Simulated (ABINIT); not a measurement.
## Barium (Im-3m): electron-phonon coupling

Wanted: the coupling constant λ of Barium (Im-3m) at ambient pressure.

Calculated with ABINIT 10.8.3; DFT PBEsol, scalar-relativistic, plane waves, PseudoDojo norm-conserving pseudopotentials.

The database entry behind the starting cell differs from later determinations by our own check (0.1 to 0.3 % short, probably kX units), so it need not match the best structure at ambient conditions.

## 1. Starting point

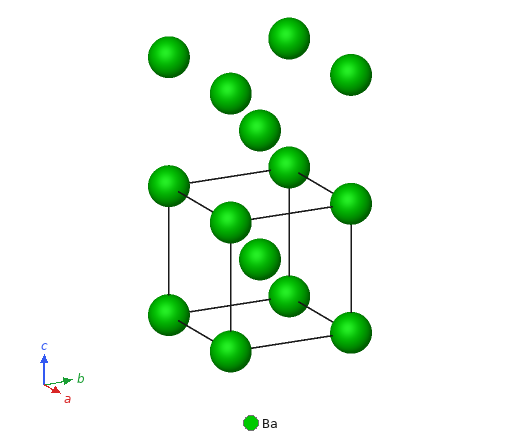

Start, viewed from a free direction; barium green. 1×1×2 cells are drawn. This picture shows the conventional cell, with its axes. Some periodic images of atoms are drawn too.

As a file:

```cif
data_structure
_symmetry_space_group_name_H-M 'Im-3m'
_symmetry_Int_Tables_number 229
_cell_length_a 5.0130
_cell_length_b 5.0130
_cell_length_c 5.0130
_cell_angle_alpha 90.000
_cell_angle_beta 90.000
_cell_angle_gamma 90.000
_cell_volume 125.98
loop_
_atom_site_label
_atom_site_type_symbol
_atom_site_symmetry_multiplicity
_atom_site_Wyckoff_symbol
_atom_site_fract_x
_atom_site_fract_y
_atom_site_fract_z
_atom_site_occupancy
Ba1 Ba 2 a 0.00000 0.00000 0.00000 1
```

## 2. A probe with smearing

A first run with smearing and empty bands tells whether the crystal has a gap, which decides between fixed occupations and smearing later on.

probe.abi reads:

```
# ground state
tolvrs 1.0d-08
prtden 1
prtwf 1

# basis, mesh and filling
ecut 21.5
ngkpt 6 6 6
nshiftk 1
shiftk 0.0 0.0 0.0
istwfk *1
occopt 7
tsmear 0.005
nband 11
nstep 100
diemac 9.0
prtebands 0
prtgsr 0

# cell and atoms
acell 3*1.0 Angstrom
rprim 
    -2.5065 2.5065 2.5065
    2.5065 -2.5065 2.5065
    2.5065 2.5065 -2.5065
ntypat 1
znucl 56
natom 1
typat 1
xred 
    0.0 0.0 0.0
pp_dirpath "./pseudo"
pseudos "Ba.upf"
```

Run with:

```bash
OMP_NUM_THREADS=1 mpirun -n 4 abinit probe.abi > probe.log
```

Numbers of over 12 decimals in the logs are rounded to 6 here.

probe.abo, the main output file:

```text
[banners, grids, parts of the stress and lines that vanish by symmetry left out]
- input  file    -> probe.abi
- output file    -> probe.abo
- root for input  files -> probei
[...]
Symmetries : space group Im -3 m (#229); Bravais cI (body-center cubic)
[...]
mpw =        2038          nfft =       46656          nkpt =          16
[...]
== DATASET  1 ==================================================================
[...]
cutoff_energies: {ecut:  21.5, pawecutdg:  -1.0, }
[...]
ETOT  1  -28.087148800048    -2.809E+01 1.790E-02 3.663E-01
 ETOT  2  -28.092814719817    -5.666E-03 4.722E-04 3.161E-02
 ETOT  3  -28.092818417315    -3.697E-06 2.109E-04 1.520E-03
 ETOT  4  -28.092818597970    -1.807E-07 1.467E-04 4.966E-05
 ETOT  5  -28.092818604892    -6.922E-09 2.293E-05 1.383E-06
 ETOT  6  -28.092818605139    -2.476E-10 6.754E-05 2.322E-09
 At SCF step    6       vres2   =  2.32E-09 < tolvrs=  1.00E-08 =>converged.
[...]
sigma(1 1)=  1.86618784E-05  sigma(3 2)=  0.00000000E+00
  sigma(2 2)=  1.86618784E-05  sigma(3 1)=  0.00000000E+00
  sigma(3 3)=  1.86618784E-05  sigma(2 1)=  0.00000000E+00
[...]
convergence: {deltae: -2.476E-10, res2:  2.322E-09, residm:  6.754E-05, diffor: null, }
etotal    :  -2.80928186E+01
[...]
sigma(1 1)=  1.86618784E-05  sigma(3 2)=  0.00000000E+00
  sigma(2 2)=  1.86618784E-05  sigma(3 1)=  0.00000000E+00
  sigma(3 3)=  1.86618784E-05  sigma(2 1)=  0.00000000E+00
[...]
- sigma(1 1)=  5.49051419E-01  sigma(3 2)=  0.00000000E+00
- sigma(2 2)=  5.49051419E-01  sigma(3 1)=  0.00000000E+00
- sigma(3 3)=  5.49051419E-01  sigma(2 1)=  0.00000000E+00
[...]
fcart     -0.0000000000E+00 -0.0000000000E+00 -0.0000000000E+00
           strten      1.8661878426E-05  1.8661878426E-05  1.8661878426E-05
================================================================================

[key lines of the parts left out:]
pressure_GPa:  -5.4905E-01
```

Wall time 3.5 s (4 MPI ranks of AMD EPYC 9R14 (Zen 4), shared host).

Read from the output:

| Item | Value |
| --- | --- |
| volume per atom | 62.99 Å³ |
| pressure | -0.5491 GPa |
| gap on the k-mesh | 0 eV |

No gap opens on this mesh, so smearing is kept; the printed pressure holds the stress of the finite basis too.

## 3. Relaxing the cell and atoms

The harmonic expansion needs vanishing forces, and a free crystal bears no stress, so cell and atoms are brought to rest. Stress is more sensitive to the basis than forces are: the last 3 Ha under the cutoff are smoothed with ecutsm, and the cutoff is raised above that of the later runs.

relax.abi reads:

```
# relaxation
ionmov 2
optcell 2
dilatmx 1.08
ntime 40
tolmxf 1.0d-05
tolvrs 1.0d-14
prtwf 0
prtden 0
chksymtnons 0

# basis, mesh and filling
ecut 28.0
ecutsm 3.0
ngkpt 8 8 8
nshiftk 1
shiftk 0.0 0.0 0.0
istwfk *1
occopt 7
tsmear 0.01
nband 11
nstep 100
diemac 1000000.0
prtebands 0
prtgsr 0

# cell and atoms
acell 3*1.0 Angstrom
rprim 
    -2.5065 2.5065 2.5065
    2.5065 -2.5065 2.5065
    2.5065 2.5065 -2.5065
ntypat 1
znucl 56
natom 1
typat 1
xred 
    0.0 0.0 0.0
pp_dirpath "./pseudo"
pseudos "Ba.upf"
```

Run with:

```bash
OMP_NUM_THREADS=1 mpirun -n 4 abinit relax.abi > relax.log
```

relax.abo, the main output file:

```text
[banners, grids, parts of the stress and lines that vanish by symmetry left out]
- input  file    -> relax.abi
- output file    -> relax.abo
- root for input  files -> relaxi
[...]
Symmetries : space group Im -3 m (#229); Bravais cI (body-center cubic)
[...]
mpw =        3812          nfft =       91125          nkpt =          29
[...]
== DATASET  1 ==================================================================
[...]
cutoff_energies: {ecut:  28.0, pawecutdg:  -1.0, }
[...]
ETOT  1  -28.086892670108    -2.809E+01 3.673E-02 6.451E-01
 ETOT  2  -28.093762549704    -6.870E-03 3.058E-03 5.388E-02
 ETOT  3  -28.093765117634    -2.568E-06 5.785E-04 3.131E-03
 ETOT  4  -28.093765296746    -1.791E-07 2.832E-04 1.840E-04
 ETOT  5  -28.093765307308    -1.056E-08 9.058E-05 4.196E-06
[...]
At SCF step   10       vres2   =  1.21E-16 < tolvrs=  1.00E-14 =>converged.
[...]
sigma(1 1)=  2.10799298E-05  sigma(3 2)=  0.00000000E+00
  sigma(2 2)=  2.10799298E-05  sigma(3 1)=  0.00000000E+00
  sigma(3 3)=  2.10799298E-05  sigma(2 1)=  0.00000000E+00
[...]
convergence: {deltae:  4.512E-13, res2:  1.210E-16, residm:  1.804E-05, diffor: null, }
etotal    :  -2.80937653E+01
[...]
ETOT  1  -28.093778996959    -2.809E+01 6.235E-06 4.574E-02
[...]
At SCF step    8       vres2   =  2.79E-15 < tolvrs=  1.00E-14 =>converged.
[...]
sigma(1 1)=  2.05983009E-05  sigma(3 2)=  0.00000000E+00
  sigma(2 2)=  2.05983009E-05  sigma(3 1)=  0.00000000E+00
  sigma(3 3)=  2.05983009E-05  sigma(2 1)=  0.00000000E+00
[...]
convergence: {deltae:  4.547E-13, res2:  2.793E-15, residm:  8.031E-08, diffor: null, }
etotal    :  -2.80937821E+01
[...]
ETOT  1  -28.089564207404    -2.809E+01 7.918E-03 6.668E+01
[...]
At SCF step   10       vres2   =  1.99E-16 < tolvrs=  1.00E-14 =>converged.
[...]
sigma(1 1)= -1.17105983E-06  sigma(3 2)=  0.00000000E+00
  sigma(2 2)= -1.17105983E-06  sigma(3 1)=  0.00000000E+00
  sigma(3 3)= -1.17105983E-06  sigma(2 1)=  0.00000000E+00
[...]
convergence: {deltae: -7.105E-14, res2:  1.987E-16, residm:  7.001E-08, diffor: null, }
etotal    :  -2.80941005E+01
[...]
ETOT  1  -28.094090010192    -2.809E+01 3.000E-07 1.710E-01
[...]
ETOT  7  -28.094101359718    -4.228E-13 3.096E-09 8.623E-13
 ETOT  8  -28.094101359717     6.821E-13 4.557E-10 5.637E-15
 At SCF step    8       vres2   =  5.64E-15 < tolvrs=  1.00E-14 =>converged.
[...]
sigma(1 1)=  5.37569017E-08  sigma(3 2)=  0.00000000E+00
  sigma(2 2)=  5.37569017E-08  sigma(3 1)=  0.00000000E+00
  sigma(3 3)=  5.37569017E-08  sigma(2 1)=  0.00000000E+00
[...]
convergence: {deltae:  6.821E-13, res2:  5.637E-15, residm:  4.557E-10, diffor: null, }
etotal    :  -2.80941014E+01
[...]
At Broyd/MD step   4, gradients are converged :
[...]
sigma(1 1)=  5.37569017E-08  sigma(3 2)=  0.00000000E+00
  sigma(2 2)=  5.37569017E-08  sigma(3 1)=  0.00000000E+00
  sigma(3 3)=  5.37569017E-08  sigma(2 1)=  0.00000000E+00
[...]
- sigma(1 1)=  1.58158265E-03  sigma(3 2)=  0.00000000E+00
- sigma(2 2)=  1.58158265E-03  sigma(3 1)=  0.00000000E+00
- sigma(3 3)=  1.58158265E-03  sigma(2 1)=  0.00000000E+00
[...]
fcart     -0.0000000000E+00 -0.0000000000E+00 -0.0000000000E+00
           strten      5.3756901712E-08  5.3756901712E-08  5.3756901712E-08
================================================================================

[key lines of the parts left out:]
pressure_GPa:  -1.5816E-03
Total energy (etotal) [Ha]= -2.80941013597169E+01
```

The job ended after 29 s (4 MPI ranks).

Relaxation path:

```tsv
step	energy less that of the first step (eV)	largest force (eV/Å)	volume (Å³)
1	0.0000	0.0000	62.99
2	-0.0005	0.0000	62.87
3	-0.0091	0.0000	58.27
4	-0.0091	0.0000	58.50
```

```tsv
conventional cell, symmetrised	before	after	change
a (Å)	5.013	4.891	-2.4 %
b (Å)	5.013	4.891	-2.4 %
c (Å)	5.013	4.891	-2.4 %
volume (Å³/atom)	62.99	58.50	-7.1 %
```

Final coordinates:

```xyz
1
Lattice="-2.4455 2.4455 2.4455 2.4455 -2.4455 2.4455 2.4455 2.4455 -2.4455" Properties=species:S:1:pos:R:3 pbc="T T T"
Ba    0.0000    0.0000    0.0000
```

Numbers from this step:

| Property | Result |
| --- | --- |
| volume per atom | 58.50 Å³ |
| pressure | -0.001582 GPa |

The volume changes by -7.1 % in this run and stands -7.1 % from the first cell.

## 4. Ground state

The response is built on these wavefunctions, so the potential is converged far more tightly than an energy would need. Smearing stays on, as the first look found no gap above 0.3 eV.

gs.abi reads:

```
# ground state
tolvrs 1.0d-16
prtden 1
prtwf 1

# basis, mesh and filling
ecut 21.5
ngkpt 8 8 8
nshiftk 1
shiftk 0.0 0.0 0.0
istwfk *1
occopt 7
tsmear 0.01
nband 11
nstep 100
diemac 1000000.0
prtebands 0
prtgsr 0

# cell and atoms
acell 3*1.0 Angstrom
rprim 
    -2.445459851 2.445459851 2.445459851
    2.445459851 -2.445459851 2.445459851
    2.445459851 2.445459851 -2.445459851
ntypat 1
znucl 56
natom 1
typat 1
xred 
    0.0 0.0 0.0
pp_dirpath "./pseudo"
pseudos "Ba.upf"
```

Run with:

```bash
OMP_NUM_THREADS=1 mpirun -n 4 abinit gs.abi > gs.log
```

gs.abo, the main output file:

```text
[banners, grids, parts of the stress and lines that vanish by symmetry left out]
- input  file    -> gs.abi
- output file    -> gs.abo
- root for input  files -> gsi
[...]
Symmetries : space group Im -3 m (#229); Bravais cI (body-center cubic)
[...]
mpw =        1926          nfft =       46656          nkpt =          29
[...]
== DATASET  1 ==================================================================
[...]
cutoff_energies: {ecut:  21.5, pawecutdg:  -1.0, }
[...]
ETOT  1  -28.087678774564    -2.809E+01 2.299E-02 5.932E-01
 ETOT  2  -28.094080317520    -6.402E-03 2.388E-03 4.390E-02
 ETOT  3  -28.094086624143    -6.307E-06 3.472E-04 2.801E-03
 ETOT  4  -28.094086893207    -2.691E-07 1.778E-04 7.650E-05
 ETOT  5  -28.094086904497    -1.129E-08 6.950E-05 2.293E-06
[...]
ETOT  9  -28.094086904874     3.268E-13 2.388E-06 5.970E-14
 ETOT 10  -28.094086904874    -3.695E-13 4.193E-07 3.456E-17
 At SCF step   10       vres2   =  3.46E-17 < tolvrs=  1.00E-16 =>converged.
[...]
sigma(1 1)=  3.57932517E-07  sigma(3 2)=  0.00000000E+00
  sigma(2 2)=  3.57932517E-07  sigma(3 1)=  0.00000000E+00
  sigma(3 3)=  3.57932517E-07  sigma(2 1)=  0.00000000E+00
[...]
convergence: {deltae: -3.695E-13, res2:  3.456E-17, residm:  4.193E-07, diffor: null, }
etotal    :  -2.80940869E+01
[...]
sigma(1 1)=  3.57932517E-07  sigma(3 2)=  0.00000000E+00
  sigma(2 2)=  3.57932517E-07  sigma(3 1)=  0.00000000E+00
  sigma(3 3)=  3.57932517E-07  sigma(2 1)=  0.00000000E+00
[...]
- sigma(1 1)=  1.05307382E-02  sigma(3 2)=  0.00000000E+00
- sigma(2 2)=  1.05307382E-02  sigma(3 1)=  0.00000000E+00
- sigma(3 3)=  1.05307382E-02  sigma(2 1)=  0.00000000E+00
[...]
fcart     -0.0000000000E+00 -0.0000000000E+00 -0.0000000000E+00
           strten      3.5793251718E-07  3.5793251718E-07  3.5793251718E-07
================================================================================

[key lines of the parts left out:]
pressure_GPa:  -1.0531E-02
```

Wall time 6.2 s (4 MPI ranks).

Numbers from this step:

```yaml
pressure: -0.01053 GPa
```

The cell stands at -0.011 GPa, close enough for phonons.

(Continued in part 2 of 5.)

[Host names and launcher messages were left out of these logs when they were recorded.]

[Logs are printed without paths, hosts, clocks, repeated set-up lines and the standing remarks that a program may print on its own settings, such as how far it seeks lower states.]

[Hosts, paths, dates, database ids (printed as entryN), source tags and the programs' standing remarks are cut or masked in the printed files.]
